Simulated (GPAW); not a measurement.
# Electron bands of InSe

InSe in the trigonal space group R3m, with a = 4.000 Å and c = 25.320 Å. These bands were taken from an LDA calculation by GPAW (a plane-wave cutoff of 450 eV). Dots are the computed points. Zero is the top of the valence band.

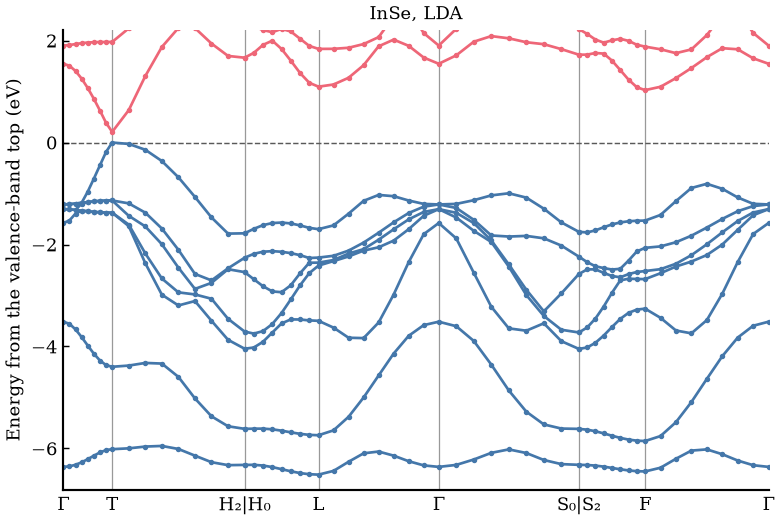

## Read from the plot

1. Where on the path does the valence band peak?
2. Where does the lowest empty state lie?
3. Is the gap on this path direct, and how large is it?

## Answers

1. At T.
2. At T.
3. Direct, 0.21 eV.

No spin–orbit coupling is included, which for In changes the bands noticeably.

Measured cost of this study's runs, whether or not they are used above (GPAW, LDA, InSe, 4 atoms, cutoff 450 eV), all on 8 MPI ranks of AMD EPYC 9R45 (Zen 5), shared host:

| run | k-mesh | wall time |
| --- | --- | --- |
| SCF | 8×8×8 | 20 s |
| bands | – | 14 s |

Each time is that of one step. Some steps read the files of earlier runs, which need not all be listed here.
